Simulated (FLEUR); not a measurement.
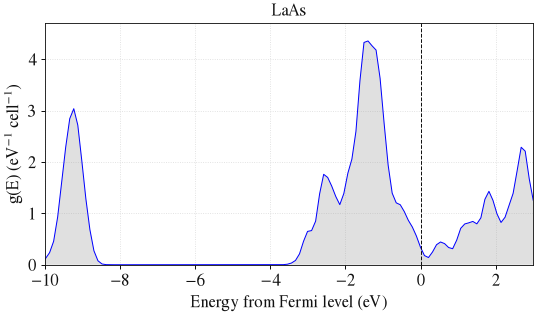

Density of states. Energies are counted from the Fermi level.

Structure: rocksalt LaAs, space group Fm-3m (No. 225), 2 atoms in the primitive cell; cubic a = 6.151 Å.

Level of theory: LDA, La f U = 8 eV, all-electron, no spin polarisation, no spin-orbit coupling, 8×8×8 k mesh in the self-consistent step, Fermi-Dirac smearing of 0.02 eV; code FLEUR.

What is the density of states at the Fermi level?

Answer. It is a metal. The density of states is about 0.35 per eV and cell at the Fermi level (mean within 0.1 eV) and changes fast nearby: within 0.3 eV it runs from 0.14 to 0.83 per eV and cell.

The density of states comes from the program's own step for it, whose mesh and broadening can differ from those of the self-consistent step. Spin-orbit coupling is left out, which matters for La and As.

Run time: the FLEUR run behind this (2 atoms in its input) took 33 s on one thread of Arm Neoverse V1. Launch command: `inpgen -f crystal.txt -profile fastHighL; fleur_MPI; fleur_MPI (dos)`. The host was shared with other jobs, which can slow a run.
